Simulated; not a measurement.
**LaTe: how the settings move a relaxation**

How sensitive is a relaxation of LaTe to its settings? A reference run comes first, then two runs with altered input.

Computed with an electronic-structure code (reference: DFT, PBE, all-electron LAPW, scalar-relativistic, unless a step's input says otherwise).

### Step 1. The system as given

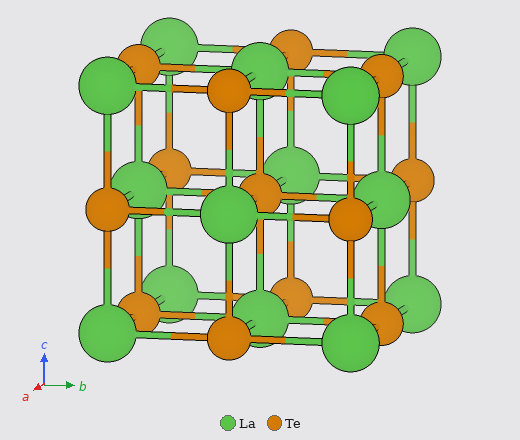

Start, viewed slightly off an axis; lanthanum green, tellurium orange. Atoms on the faces are drawn again on the opposite ones. The cell drawn here is the conventional one.

Structure file:

```cif
data_structure
_symmetry_space_group_name_H-M 'P 1'
_symmetry_Int_Tables_number 1
_cell_length_a 4.6108
_cell_length_b 4.6108
_cell_length_c 4.6108
_cell_angle_alpha 60.000
_cell_angle_beta 60.000
_cell_angle_gamma 60.000
_cell_volume 69.31
loop_
_atom_site_label
_atom_site_type_symbol
_atom_site_fract_x
_atom_site_fract_y
_atom_site_fract_z
_atom_site_occupancy
La1 La 0.00000 0.00000 0.00000 1
Te1 Te 0.50000 0.50000 0.50000 1
```

### Step 2. The reference run

input.yaml

```yaml
crystal:
  lattice:
    - [0.0, 3.2603469615, 3.2603469615]
    - [3.2603469615, 0.0, 3.2603469615]
    - [3.2603469615, 3.2603469615, 0.0]
  atoms:
    - { symbol: La, position: [0.0, 0.0, 0.0] }
    - { symbol: Te, position: [0.5, 0.5, 0.5] }
kpoints:
  mp_grid: { grid: [9, 9, 9] }
scf:
  occupations: { method: fermi_dirac, width: 0.05 }
hamiltonian:
  xc: pbe
  pseudopotentials: { kind: all_electron, lapw: { basis_error: 0.001 } }
output:
  forces: true
  stress: true
relax:
  f_tol: 0.005
  max_steps: 80
  cell: {}
```

On the command line:

```console
> dft run input.yaml --threads 1 --pin off --max-ram 2048MiB --backend cpu --events-out ev --progress --plain --runs-dir out
```

From the output:

```text
[...]
Basis set: ecut = 169.84157882893865 eV, 339 PW (Γ), exchange–correlation at level 2
[...]
k-points: 35 of 729
[...]
SCF iter   1: F=—  HF=-415995.780320 eV  |F-HF|=—  |Δ(HF+E_count)|=         —  Δρ=8.60e-3  dr2=9.77e-2  ethr=1.84e-4  ⟨swp⟩=3.1  Hψ=7359  notcnv=0
preconditioner: auto → Kerker (q_TF=auto, 2.609 Å⁻¹)  [metal: Δε(μ)=0.056 eV  Ē_g=5.842 eV  σ=0.050 eV  W_gap=0.27  n_scr=14 (ndim 8)  ℏωp=13.4 eV  f_vac=0.000  D(μ)=1.41/eV (n_scr^D=8)]
SCF iter   2: F=—  HF=-415995.772530 eV  |F-HF|=—  |Δ(HF+E_count)|=   7.79e-3  Δρ=7.86e-3  dr2=1.07e-1  ethr=1.84e-4  ⟨swp⟩=3.0  Hψ=3721  notcnv=0
[...]
relax step   1: F+E_penalty+E_count = -415995.75678135 eV  Δ(F+E_penalty+E_count) = +0.000e0 eV  max|allowed force component| = 7.560e-30 eV/Å  Δτ_max = 0.0000 Å  P = -0.809 GPa  Ω = 69.314 Å³  (10 SCF iters, accepted)
[...]
Basis set: ecut = 172.63947081610527 eV, 339 PW (Γ), exchange–correlation at level 2
[...]
relax step   2: F+E_penalty+E_count = -415995.75847283 eV  Δ(F+E_penalty+E_count) = -1.691e-3 eV  max|allowed force component| = 3.780e-31 eV/Å  Δτ_max = 0.0000 Å  P = +0.516 GPa  Ω = 67.636 Å³  (5 SCF iters, accepted)
[...]
Basis set: ecut = 171.55239285767334 eV, 339 PW (Γ), exchange–correlation at level 2
[...]
relax step   3: F+E_penalty+E_count = -415995.75947337 eV  Δ(F+E_penalty+E_count) = -1.001e-3 eV  max|allowed force component| = 4.207e-30 eV/Å  Δτ_max = 0.0000 Å  P = -0.014 GPa  Ω = 68.280 Å³  (5 SCF iters, accepted)
[...]
SCF iter   1: F=—  HF=-415995.759474 eV  |F-HF|=—  |Δ(HF+E_count)|=         —  Δρ=2.53e-6  dr2=7.03e-9  ethr=7.38e-11  ⟨swp⟩=6.2  Hψ=7069  notcnv=0  reapply=7
[...]
SCF iter   2: F=-415995.759473 eV  HF=-415995.759473 eV  |F-HF|=2.39e-9  |Δ(HF+E_count)|=   6.49e-7  Δρ=8.74e-7  dr2=1.06e-9  ethr=1.33e-11  ⟨swp⟩=3.0  Hψ=3792  notcnv=0
[...]
relax step   4: F+E_penalty+E_count = -415995.75947301 eV  Δ(F+E_penalty+E_count) = +3.555e-7 eV  max|allowed force component| = 3.813e-30 eV/Å  Δτ_max = 0.0000 Å  P = -0.014 GPa  Ω = 68.280 Å³  stress off target by 1.37e-2 GPa  SCF on the basis re-selected at
[...]
SCF converged after 2 iterations
Free energy (F): -415995.759473 eV
[...]
E sigma→0 (E₀):  -415995.754314 eV
[...]
Fermi energy:    13.881801 eV
[...]
  P = ⅓ Tr σ = -0.0137 GPa (-0.137 kbar)
--- Relaxed structure (3 steps of the walk, 3 accepted, 1 SCFs on fresh bases) ---
[...]
```

Run time: 34 s. Hardware: 1 thread of Arm Neoverse V1, shared host.

### Step 3. Changed: scf.algorithm density_mixing, f_tol 0.001, max_displacement 0.3

Edit input.yaml of step 2 so:

```diff
@@ -12,2 +12,3 @@
   occupations: { method: fermi_dirac, width: 0.05 }
+  algorithm: density_mixing
 hamiltonian:
@@ -19,4 +20,5 @@
 relax:
-  f_tol: 0.005
+  f_tol: 0.001
   max_steps: 80
   cell: {}
+  max_displacement: 0.3
```

On the command line:

```console
> dft run input.yaml --threads 1 --pin off --max-ram 2048MiB --backend cpu --events-out ev --progress --plain --runs-dir out
```

Output, cut to the lines that bear on the results:

```text
LAPW: plane waves up to 6.677 Å⁻¹, error target 1.0e-3 eV per atom; small_component_spin mean_spin; Te in spheres of 1.606 Å, 24 of its electrons in bands, Dirac shells []; La in spheres of 1.556 Å, 29 of its electrons in bands, Dirac shells []
[...]
Pseudopotentials: kind: all_electron
Pseudopotential: La, LAPW, valence charge 29, Koelling and Harmon's equation, gaussian nucleus
Pseudopotential: Te, LAPW, valence charge 24, Koelling and Harmon's equation, gaussian nucleus
Functional definition: PBE
[...]
Crystal: 2 atoms, lattice volume = 69.314 Å³
Basis set: ecut = 169.84157882893865 eV, 339 PW (Γ), exchange–correlation at level 2
Bands: 32, of which v1, the nominal top of the filled ones, is band 27 counted from 1 (26 counted from 0)
Symmetry: 48 space group operations
Space group: Fm-3m (ITA 225), of the structure as read, at distance tolerance 4.1e-5 Å
k-points: 35 of 729
[...]
SCF iter   1: F=—  HF=-415995.780320 eV  |F-HF|=—  |Δ(HF+E_count)|=         —  Δρ=8.60e-3  dr2=9.77e-2  ethr=1.84e-4  ⟨swp⟩=3.1  Hψ=7359  notcnv=0
[...]
relax step   1: F+E_penalty+E_count = -415995.75678135 eV  Δ(F+E_penalty+E_count) = +0.000e0 eV  max|allowed force component| = 7.560e-30 eV/Å  Δτ_max = 0.0000 Å  P = -0.809 GPa  Ω = 69.314 Å³  (10 SCF iters, accepted)
[...]
relax step   3: F+E_penalty+E_count = -415995.75947337 eV  Δ(F+E_penalty+E_count) = -1.001e-3 eV  max|allowed force component| = 4.207e-30 eV/Å  Δτ_max = 0.0000 Å  P = -0.014 GPa  Ω = 68.280 Å³  (5 SCF iters, accepted)
[...]
relax step   4: F+E_penalty+E_count = -415995.75947301 eV  Δ(F+E_penalty+E_count) = +3.555e-7 eV  max|allowed force component| = 3.813e-30 eV/Å  Δτ_max = 0.0000 Å  P = -0.014 GPa  Ω = 68.280 Å³  stress off target by 1.37e-2 GPa  SCF on the basis re-selected at this cell (its energy is not [...]
SCF converged after 2 iterations
Free energy (F): -415995.759473 eV
[...]
E sigma→0 (E₀):  -415995.754314 eV
Entropy (-TS):   -0.010318 eV (-5.159 meV/atom)
Fermi energy:    13.881801 eV
[...]
--- Forces (eV/Å), atoms counted from 1 ---
  atom   1  La     0.00000000    -0.00000000     0.00000000
  atom   2  Te    -0.00000000     0.00000000    -0.00000000
[...]
--- Stress (GPa, compression-positive) ---
       -0.013740      -0.000000      -0.000000
       -0.000000      -0.013740      -0.000000
       -0.000000      -0.000000      -0.013740
  P = ⅓ Tr σ = -0.0137 GPa (-0.137 kbar)
--- Relaxed structure (3 steps of the walk, 3 accepted, 1 SCFs on fresh bases) ---
  F+E_penalty+E_count = -415995.75947301 eV   max|allowed force component| = 3.813e-30 eV/Å   (the final SCF, on the basis selected at the relaxed cell)
  cell:  # Å, volume = 68.2798 Å³
    - [4.585834829606031e-34, 3.244049248197778, 3.244049248197778]
    - [3.244049248197778, -2.292917414803016e-34, 3.244049248197778]
    - [3.244049248197778, 3.244049248197778, 1.7833802115134566e-34]
  atoms:
    - { symbol: La, position: [1.9690439567017258e-35, -4.67647939716604e-35, -4.6764793971660263e-35] }
    - { symbol: Te, position: [0.5000000000000001, 0.5000000000000001, 0.5000000000000001] }
```

It took 34 s on 1 thread of Arm Neoverse V1, shared host.

Energy and cycle count are those of the reference, so the change (solver, convergence setting and walk settings) left the result and the number of cycles as they were.

### Step 4. Changed: preconditioner kerker_dos

Edit input.yaml of step 2 so:

```diff
@@ -12,2 +12,3 @@
   occupations: { method: fermi_dirac, width: 0.05 }
+  mixing: { preconditioner: kerker_dos }
 hamiltonian:
```

On the command line:

```console
> dft run input.yaml --threads 1 --pin off --max-ram 2048MiB --backend cpu --events-out ev --progress --plain --runs-dir out
```

Output, cut to the lines that bear on the results:

```text
LAPW: plane waves up to 6.677 Å⁻¹, error target 1.0e-3 eV per atom; small_component_spin mean_spin; Te in spheres of 1.606 Å, 24 of its electrons in bands, Dirac shells []; La in spheres of 1.556 Å, 29 of its electrons in bands, Dirac shells []
[...]
[... 4 set-up lines as earlier in the session ...]
[...]
Crystal: 2 atoms, lattice volume = 69.314 Å³
Basis set: ecut = 169.84157882893865 eV, 339 PW (Γ), exchange–correlation at level 2
Bands: 32, of which v1, the nominal top of the filled ones, is band 27 counted from 1 (26 counted from 0)
[... 2 set-up lines as earlier in the session ...]
k-points: 35 of 729
[...]
Fermi energy:    13.881795 eV
[...]
--- Forces (eV/Å), atoms counted from 1 ---
  atom   1  La     0.00000000     0.00000000    -0.00000000
  atom   2  Te    -0.00000000    -0.00000000     0.00000000
[...]
--- Stress (GPa, compression-positive) ---
       -0.013794      -0.000000      -0.000000
       -0.000000      -0.013794      -0.000000
       -0.000000      -0.000000      -0.013794
  P = ⅓ Tr σ = -0.0138 GPa (-0.138 kbar)
--- Relaxed structure (3 steps of the walk, 3 accepted, 1 SCFs on fresh bases) ---
  F+E_penalty+E_count = -415995.75947301 eV   max|allowed force component| = 4.971e-31 eV/Å   (the final SCF, on the basis selected at the relaxed cell)
  cell:  # Å, volume = 68.2798 Å³
    - [6.369215041119488e-35, 3.2440496840766926, 3.2440496840766926]
    - [3.2440496840766926, 8.279979553455335e-35, 3.2440496840766926]
    - [3.2440496840766926, 3.2440496840766926, 1.8470723619246517e-34]
  atoms:
    - { symbol: La, position: [7.137784343042424e-35, -4.922609891753611e-35, -5.90713187010415e-35] }
    - { symbol: Te, position: [0.5, 0.5, 0.5] }
```

Run time: 32 s. Hardware: 1 thread of Arm Neoverse V1, shared host.

Energy and cycle count are those of the reference, so the change (mixing) left the result and the number of cycles as they were.

### Step 5. Side by side

```csv
run,ending,energy change,pressure (GPa),gap (eV),force (eV/Å),cycles,time
reference,converged,0,0.0,0.00,0.00,22,34 s
"1: scf.algorithm density_mixing, f_tol 0.001, max_displacement 0.3",converged,0.0 meV/atom,0.0,0.00,0.00,22,34 s
2: preconditioner kerker_dos,converged,0.0 meV/atom,0.0,0.00,0.00,22,32 s
```

**Reading.** Of the converged runs whose energies compare with the reference's, none moves it noticeably.
